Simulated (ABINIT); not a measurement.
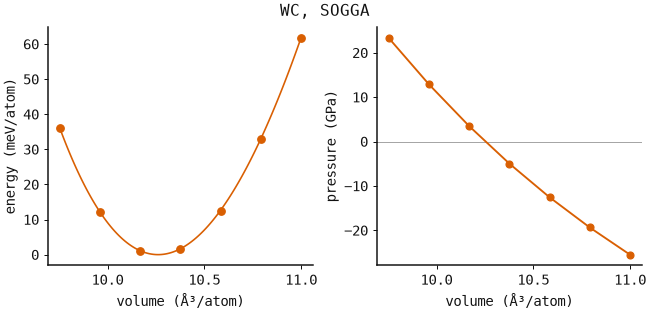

Plotted: energy and pressure against volume for WC, space group P-6m2 (No. 187).

The given structure:
```yaml
crystal:
  lattice:
    - [2.90650, 0.00000, 0.00000]
    - [-1.45325, 2.51710, 0.00000]
    - [0.00000, 0.00000, 2.83660]
  atoms:
    - { symbol: W, position: [0.00000, 0.00000, 0.00000] }
    - { symbol: C, position: [0.66667, 0.33333, 0.50000] }
```

Computed with ABINIT 10.8.3: plane-wave DFT, no spin polarisation; energies at scaled volumes of the given cell, shape and fractions fixed, counted from the fit's minimum, third-order Birch-Murnaghan fit. Level: SOGGA.

```json
{"setting": "k mesh", "value": "10×10×9"}
{"setting": "occupations", "value": "Fermi–Dirac"}
{"setting": "smearing width", "value": "0.05 eV"}
{"setting": "potentials", "value": "JTH PAW PBE v2.0"}
{"setting": "wave cutoff", "value": "517 eV"}
{"setting": "program settings", "value": "ecut fine grid 1034.03 eV"}
```

Question: How stiff is the solid, and where is its volume at rest?

Answer: A third-order Birch–Murnaghan fit gives V0 = 10.26 Å³/atom, B0 = 421 GPa and B′ = 4.3.

Question: How does the pressure vary with volume?

Answer: It falls from 23.29 GPa at volume 9.75 Å³/atom to −25.47 GPa at 11.00 Å³/atom, and changes sign near 10.25 Å³/atom.

Limits of the calculation: pressures at fixed basis lie under the slope of the energies; shape and atomic fractions are frozen while scaling, which makes layered, chain and framework solids too stiff.

Run time: the SOGGA equation of state behind this (2 atoms in its input) took 2.3 min on one thread of Arm Neoverse V1. The command was `abinit run.abi > log 2>&1`. The host was shared with other jobs, which can slow a run.
